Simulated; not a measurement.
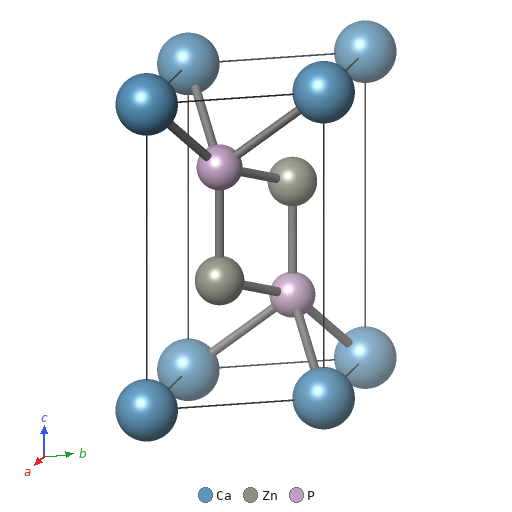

System: CaZn₂P₂, space group P-3m1 (No. 164). The picture shows the cell.

Input file:
```
crystal:
  lattice:
    - [4.0137494866, 0.0, 0.0]
    - [-2.0068747433, 3.4760090198, 0.0]
    - [0.0, 0.0, 6.8112898461]
  atoms:
    - { symbol: Ca, position: [0.0, 0.0, 0.0] }
    - { symbol: Zn, position: [0.3333333333, 0.6666666667, 0.6331398056] }
    - { symbol: Zn, position: [0.6666666667, 0.3333333333, 0.3668601944] }
    - { symbol: P, position: [0.3333333333, 0.6666666667, 0.2634214445] }
    - { symbol: P, position: [0.6666666667, 0.3333333333, 0.7365785555] }
kpoints:
  mp_grid: { grid: [6, 6, 4] }
hamiltonian:
  xc: pbe
scf:
  occupations: { method: fixed }
dielectric: {}
```

Launched with:
```bash
dft run input.yaml --threads 2 --pin off --max-ram 20275MiB --backend cpu --events-out ev --progress --plain --runs-dir out
```

Computed with an electronic-structure code: Born effective charges by linear response at the zone centre, in units of the proton charge, Cartesian axes of the given cell; DFT, PBE, plane waves, PAW. Level: PBE, no spin polarisation.

| setting | value |
| --- | --- |
| periodic directions | 3 |
| potentials | PAW |
| wave cutoff | 420 eV |
| k mesh | 6×6×4 |

Describe the result: the mean Born effective charge of each atom. The cases: Ca; Zn 1; Zn 2; P 1; P 2.

P 1 and P 2 share the largest size, 3.12 e, and the charges add up to 0.00 e. Ca is the most anisotropic: its diagonal components run from 2.30 to 3.47 e.

```json
{"atom": "Ca", "mean Born effective charge (e)": "2.69", "Born charge xx (e)": "2.302", "Born charge zz (e)": "3.471"}
{"atom": "Zn 1", "mean Born effective charge (e)": "1.78", "Born charge xx (e)": "1.893", "Born charge zz (e)": "1.550"}
{"atom": "Zn 2", "mean Born effective charge (e)": "1.78", "Born charge xx (e)": "1.893", "Born charge zz (e)": "1.550"}
{"atom": "P 1", "mean Born effective charge (e)": "-3.12", "Born charge xx (e)": "-3.044", "Born charge zz (e)": "-3.285"}
{"atom": "P 2", "mean Born effective charge (e)": "-3.12", "Born charge xx (e)": "-3.044", "Born charge zz (e)": "-3.285"}
```

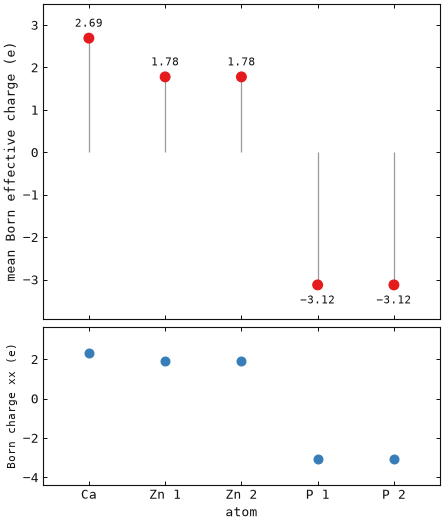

Cost: the run behind this (5 atoms in its input) needed 3.6 min of wall time on 2 threads of AMD EPYC 7R13 (Zen 3), with a peak memory of 3.4 GiB. The host was shared, and the program was a development build.
